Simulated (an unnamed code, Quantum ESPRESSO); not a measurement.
# LiH (Fm-3m): Raman and infrared activity

Wanted: vibrational spectra of LiH (Fm-3m) from linear and non-linear response.

Main program and level: Quantum ESPRESSO 8.0 development, patched; DFT LDA, scalar-relativistic, plane waves, PseudoDojo norm-conserving pseudopotentials.

The database entry behind the starting cell differs from later determinations by our own check (the deuteride, about 0.2 % short), so it need not match the best structure at ambient conditions.

### 1. Set-up

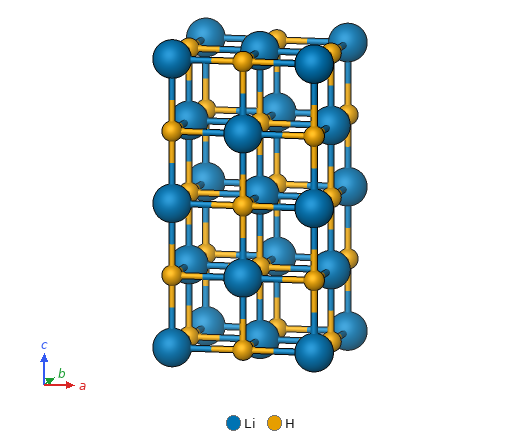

Start, viewed slightly off an axis; lithium blue, hydrogen orange. 1×1×2 cells are drawn. This picture shows the conventional cell, with its axes. Some periodic images of atoms are drawn too.

### 2. A first look

A cheap run with smearing and empty bands tells whether the crystal has a gap, which decides between fixed occupations and smearing later on.

probe.in reads:

```
&control
   calculation = 'scf'
   prefix = 'x'
   outdir = './tmp'
   pseudo_dir = './pseudo'
   tprnfor = .true.
   tstress = .true.
   verbosity = 'high'
/
&system
   ibrav = 2
   celldm(1) = 7.69779937
   nat = 2
   ntyp = 2
   ecutwfc = 74.0
   occupations = 'smearing'
   smearing = 'gaussian'
   degauss = 0.01
/
&electrons
   conv_thr = 1.0d-07
   mixing_beta = 0.7
   electron_maxstep = 100
/
ATOMIC_SPECIES
 Li      6.9400  Li.upf
 H       1.0080  H.upf
ATOMIC_POSITIONS crystal
 Li     0.000000000   0.000000000   0.000000000
 H      0.500000000   0.500000000   0.500000000
K_POINTS automatic
 8 8 8 0 0 0
```

Launch:

```
OMP_NUM_THREADS=1 mpirun -n 4 pw.x -nk 4 -in probe.in > probe.out
```

Output:

```text
[banners, grids, parts of the stress and lines that vanish by symmetry left out]
Program PWSCF v.8.0dev
     bravais-lattice index     =            2
     lattice parameter (alat)  =       7.6978  a.u.
[...]
kinetic-energy cutoff     =      74.0000  Ry
     charge density cutoff     =     296.0000  Ry
     scf convergence threshold =      1.0E-07
[...]
Exchange-correlation= SLA-PW-NOGX-NOGC
                           (   1   4   0   0   0   0   0)
[...]
48 Sym. Ops., with inversion, found
[...]
(     0          1          0      )
                  (     0          0          1      )
[...]
(  0.0000000  1.0000000  0.0000000 )
                  (  0.0000000  0.0000000  1.0000000 )
[...]
(     1          0         -1      )
                  (     0          0         -1      )
[...]
(  0.0000000 -1.0000000  0.0000000 )
[...]
(     0          1         -1      )
                  (     0          1          0      )
[...]
( -1.0000000  0.0000000  0.0000000 )
                  (  0.0000000  1.0000000  0.0000000 )
[...]
number of k points=    29  Gaussian smearing, width (Ry)=  0.0100
[...]
End of self-consistent calculation
[...]
the Fermi energy is     1.4758 ev
!    total energy              =     -15.44805757 Ry
[...]
convergence has been achieved in   4 iterations
[...]
atom    1 type  1   force =    -0.00000000   -0.00000000   -0.00000000
     atom    2 type  2   force =     0.00000000    0.00000000    0.00000000
[...]
Total force =     0.000000     Total SCF correction =     0.000000
[...]
total   stress  (Ry/bohr**3)                   (kbar)     P=      -41.00
[...]
XML data file, charge density, pseudopotentials, collected wavefunctions

   JOB DONE.
```

It took 1.2 s on 4 MPI ranks of Arm Neoverse V1, shared host; 4.7 s of CPU time.

Read from the output:

```
volume per atom   : 8.449 Å³
pressure          : -4.1 GPa
gap on the k-mesh : 2.660 eV
```

A gap of 2.7 eV opens on this mesh, so the crystal is taken as an insulator; the start stands at -4.1 GPa.

### 3. Relaxing the cell and atoms

The harmonic expansion starts where the forces on the atoms vanish, and stress shifts the frequencies, so cell and atoms are relaxed with tight thresholds.

relax.in reads:

```
&control
   calculation = 'vc-relax'
   prefix = 'x'
   outdir = './tmp'
   pseudo_dir = './pseudo'
   tprnfor = .true.
   tstress = .true.
   forc_conv_thr = 2.0d-05
   etot_conv_thr = 1.0d-07
   nstep = 40
/
&system
   ibrav = 2
   celldm(1) = 7.69779937
   nat = 2
   ntyp = 2
   ecutwfc = 74.0
   occupations = 'fixed'
   nbnd = 4
/
&electrons
   conv_thr = 1.0d-11
   mixing_beta = 0.7
   electron_maxstep = 100
/
&ions
/
&cell
   press_conv_thr = 0.2
/
ATOMIC_SPECIES
 Li      6.9400  Li.upf
 H       1.0080  H.upf
ATOMIC_POSITIONS crystal
 Li     0.000000000   0.000000000   0.000000000
 H      0.500000000   0.500000000   0.500000000
K_POINTS automatic
 10 10 10 0 0 0
```

Launch:

```
OMP_NUM_THREADS=1 mpirun -n 4 pw.x -nk 4 -in relax.in > relax.out
```

Output:

```text
[banners, grids, parts of the stress and lines that vanish by symmetry left out]
[banner, memory and clock lines left out]
Program PWSCF v.8.0dev

[...]
kinetic-energy cutoff     =      74.0000  Ry
     charge density cutoff     =     296.0000  Ry
     scf convergence threshold =      1.0E-11
[...]
energy convergence thresh.=      1.0E-07
     force convergence thresh. =      2.0E-05
     press convergence thresh. =      2.0E-01
     Exchange-correlation= SLA-PW-NOGX-NOGC
                           (   1   4   0   0   0   0   0)
[...]
48 Sym. Ops., with inversion, found
[...]
number of k points=    47
[...]
End of self-consistent calculation
[...]
highest occupied, lowest unoccupied level (ev):     0.3798    3.0396
!    total energy              =     -15.44806684 Ry
[...]
convergence has been achieved in   7 iterations
[...]
atom    1 type  1   force =     0.00000000    0.00000000    0.00000000
     atom    2 type  2   force =     0.00000000    0.00000000    0.00000000
     Total force =     0.000000     Total SCF correction =     0.000000
[...]
total   stress  (Ry/bohr**3)                   (kbar)     P=      -41.11
[...]
number of bfgs steps    =   0
[...]
CELL_PARAMETERS (alat=  7.69779937)
[...]
ATOMIC_POSITIONS (crystal)
Li               0.0000000000        0.0000000000        0.0000000000
H                0.5000000000        0.5000000000        0.5000000000
[...]
New effective cutoffs (rho, wfc):  299.31   75.04
[...]
End of self-consistent calculation
[...]
highest occupied, lowest unoccupied level (ev):     0.4865    3.1285
!    total energy              =     -15.44868381 Ry
[...]
convergence has been achieved in   4 iterations
[...]
atom    1 type  1   force =     0.00000000    0.00000000    0.00000000
     atom    2 type  2   force =     0.00000000    0.00000000    0.00000000
     Total force =     0.000000     Total SCF correction =     0.000000
[...]
total   stress  (Ry/bohr**3)                   (kbar)     P=      -35.27
[...]
number of bfgs steps    =   1
[...]
WARNING: bfgs curvature condition failed, Theta= 0.946
[...]
CELL_PARAMETERS (alat=  7.69779937)
[...]
ATOMIC_POSITIONS (crystal)
Li               0.0000000000        0.0000000000        0.0000000000
H                0.5000000000        0.5000000000        0.5000000000
[...]
New effective cutoffs (rho, wfc):  305.73   76.65
[...]
End of self-consistent calculation
[...]
highest occupied, lowest unoccupied level (ev):     0.6525    3.2662
!    total energy              =     -15.44941015 Ry
[...]
convergence has been achieved in   5 iterations
[...]
atom    1 type  1   force =    -0.00000000    0.00000000    0.00000000
     atom    2 type  2   force =     0.00000000    0.00000000    0.00000000
     Total force =     0.000000     Total SCF correction =     0.000000
[...]
total   stress  (Ry/bohr**3)                   (kbar)     P=      -25.59
[...]
number of bfgs steps    =   2
[...]
CELL_PARAMETERS (alat=  7.69779937)
[...]
ATOMIC_POSITIONS (crystal)
[...]
New effective cutoffs (rho, wfc):  315.75   79.17
[...]
End of self-consistent calculation
[...]
Total force =     0.000000     Total SCF correction =     0.000000
[...]
total   stress  (Ry/bohr**3)                   (kbar)     P=       -8.72
[...]
number of bfgs steps    =   3
[...]
CELL_PARAMETERS (alat=  7.69779937)
[...]
ATOMIC_POSITIONS (crystal)
[...]
New effective cutoffs (rho, wfc):  320.87   80.45
[...]
End of self-consistent calculation
[...]
highest occupied, lowest unoccupied level (ev):     1.0517    3.5938
!    total energy              =     -15.45008388 Ry
[...]
convergence has been achieved in   5 iterations
[...]
atom    1 type  1   force =     0.00000000    0.00000000    0.00000000
     atom    2 type  2   force =    -0.00000000   -0.00000000    0.00000000
     Total force =     0.000000     Total SCF correction =     0.000000
[...]
total   stress  (Ry/bohr**3)                   (kbar)     P=        0.77
[...]
number of bfgs steps    =   4
[...]
CELL_PARAMETERS (alat=  7.69779937)
[...]
ATOMIC_POSITIONS (crystal)
[...]
New effective cutoffs (rho, wfc):  320.45   80.34
[...]
End of self-consistent calculation
[...]
highest occupied, lowest unoccupied level (ev):     1.0407    3.5849
!    total energy              =     -15.45008437 Ry
[...]
convergence has been achieved in   4 iterations
[...]
atom    1 type  1   force =    -0.00000000   -0.00000000    0.00000000
     atom    2 type  2   force =     0.00000000    0.00000000    0.00000000
     Total force =     0.000000     Total SCF correction =     0.000000
[...]
total   stress  (Ry/bohr**3)                   (kbar)     P=       -0.02
[...]
number of bfgs steps    =   5
[...]
small trust_radius: resetting bfgs history
[...]
CELL_PARAMETERS (alat=  7.69779937)
[...]
ATOMIC_POSITIONS (crystal)
[...]
New effective cutoffs (rho, wfc):  320.46   80.35
[...]
End of self-consistent calculation
[...]
highest occupied, lowest unoccupied level (ev):     1.0407    3.5849
!    total energy              =     -15.45008437 Ry
[...]
convergence has been achieved in   1 iterations
[...]
atom    1 type  1   force =     0.00000000    0.00000000   -0.00000000
     atom    2 type  2   force =    -0.00000000   -0.00000000    0.00000000
     Total force =     0.000000     Total SCF correction =     0.000000
[...]
total   stress  (Ry/bohr**3)                   (kbar)     P=       -0.02
[...]
bfgs converged in   7 scf cycles and   6 bfgs steps
[...]
End of BFGS Geometry Optimization
     Final enthalpy           =     -15.4500843746 Ry
     File ./tmp/x.bfgs deleted, as requested
[...]
CELL_PARAMETERS (alat=  7.69779937)
[...]
ATOMIC_POSITIONS (crystal)
Li               0.0000000000       -0.0000000000        0.0000000000
H                0.5000000000        0.5000000000        0.5000000000
[...]
Final scf calculation at the relaxed structure.
[...]
kinetic-energy cutoff     =      74.0000  Ry
     charge density cutoff     =     296.0000  Ry
     scf convergence threshold =      1.0E-13
[...]
press convergence thresh. =      2.0E-01
     Exchange-correlation= SLA-PW-NOGX-NOGC
                           (   1   4   0   0   0   0   0)
[...]
48 Sym. Ops., with inversion, found
[...]
number of k points=    47
[...]
End of self-consistent calculation
[...]
highest occupied, lowest unoccupied level (ev):     1.0407    3.5849
!    total energy              =     -15.45007001 Ry
[...]
convergence has been achieved in   8 iterations
[...]
atom    1 type  1   force =     0.00000000    0.00000000   -0.00000000
     atom    2 type  2   force =     0.00000000    0.00000000   -0.00000000
     Total force =     0.000000     Total SCF correction =     0.000000
[...]
total   stress  (Ry/bohr**3)                   (kbar)     P=       -0.41
[...]
XML data file, charge density, pseudopotentials, collected wavefunctions
```

Run time: 5.2 s. Hardware: 4 MPI ranks; 20 s of CPU time.

The steps of the relaxation:

```
step  energy less that of the first step (eV)  largest force (eV/Å)  pressure (GPa)  volume (Å³)
   1                                   0.0000                0.0000           -4.11        16.90
   2                                  -0.0084                0.0000           -3.53        16.55
   3                                  -0.0183                0.0000           -2.56        16.03
   4                                  -0.0265                0.0000           -0.87        15.27
   5                                  -0.0274                0.0000            0.08        14.91
   6                                  -0.0274                0.0000            0.00        14.94
   7                                  -0.0274                0.0000            0.00        14.94
   8                                  -0.0273                0.0000           -0.04        14.94
```

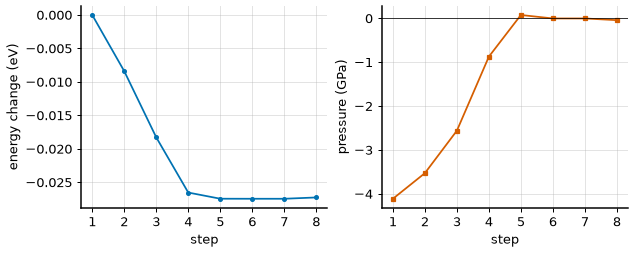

Energy and pressure along the relaxation.

```
conventional cell, symmetrised  before  after   change
                         a (Å)   4.074  3.909   -4.0 %
                         b (Å)   4.074  3.909   -4.0 %
                         c (Å)   4.074  3.909   -4.0 %
              volume (Å³/atom)    8.45   7.47  -11.6 %
```

Final coordinates:

```
Li H
1.0
    -1.95465    0.00000    1.95465
     0.00000    1.95465    1.95465
    -1.95465    1.95465    0.00000
Li H
1 1
Direct
  0.00000 0.00000 0.00000
  0.50000 0.50000 0.50000
```

The last row of the table of steps is pw.x's closing run on a basis chosen anew for the final cell, so its energy can jump.

This step gave:

| Item | Value |
| --- | --- |
| volume per atom | 7.468 Å³ |
| pressure | -0.04100 GPa |
| gap on the k-mesh | 2.544 eV |

The volume changes by -11.6 % from the cell with which this run began.

### 4. Self-consistent run for the response

Perturbation theory inherits every error of the wavefunctions, so the threshold is set near the limit of the arithmetic. With a gap, occupations are fixed, which also allows the response to an electric field.

scf.in reads:

```
&control
   calculation = 'scf'
   prefix = 'x'
   outdir = './tmp'
   pseudo_dir = './pseudo'
   tprnfor = .true.
   tstress = .true.
/
&system
   ibrav = 2
   celldm(1) = 7.38749828
   nat = 2
   ntyp = 2
   ecutwfc = 74.0
   occupations = 'fixed'
   nbnd = 4
/
&electrons
   conv_thr = 1.0d-12
   mixing_beta = 0.7
   electron_maxstep = 100
/
ATOMIC_SPECIES
 Li      6.9400  Li.upf
 H       1.0080  H.upf
ATOMIC_POSITIONS crystal
 Li     0.000000000   0.000000000   0.000000000
 H      0.500000000   0.500000000   0.500000000
K_POINTS automatic
 12 12 12 0 0 0
```

Launch:

```
OMP_NUM_THREADS=1 mpirun -n 4 pw.x -nk 4 -in scf.in > scf.out
```

Output:

```text
[banners, grids, parts of the stress and lines that vanish by symmetry left out]
[banner, memory and clock lines left out]
Program PWSCF v.8.0dev

[...]
kinetic-energy cutoff     =      74.0000  Ry
     charge density cutoff     =     296.0000  Ry
     scf convergence threshold =      1.0E-12
[...]
Exchange-correlation= SLA-PW-NOGX-NOGC
                           (   1   4   0   0   0   0   0)
[...]
48 Sym. Ops., with inversion, found
[...]
number of k points=    72
[...]
End of self-consistent calculation
[...]
highest occupied, lowest unoccupied level (ev):     1.0406    3.5849
!    total energy              =     -15.45007258 Ry
[...]
convergence has been achieved in   8 iterations
[...]
atom    1 type  1   force =     0.00000000    0.00000000   -0.00000000
     atom    2 type  2   force =    -0.00000000   -0.00000000    0.00000000
     Total force =     0.000000     Total SCF correction =     0.000000
[...]
total   stress  (Ry/bohr**3)                   (kbar)     P=       -0.43
[...]
XML data file, charge density, pseudopotentials, collected wavefunctions
```

Wall time 1.9 s (4 MPI ranks); 7.2 s of CPU time.

Numbers from this step:

```
pressure : -0.04300 GPa
```

The cell stands at -0.043 GPa, close enough for phonons.

(Continued in part 2 of 3.)

[Host names and launcher messages were left out of these logs when they were recorded.]

[Logs are printed without paths, hosts, clocks, repeated set-up lines and the standing remarks that a program may print on its own settings, such as how far it seeks lower states.]

[Hosts, paths, dates, database ids (printed as entryN), source tags and the programs' standing remarks are cut or masked in the printed files.]
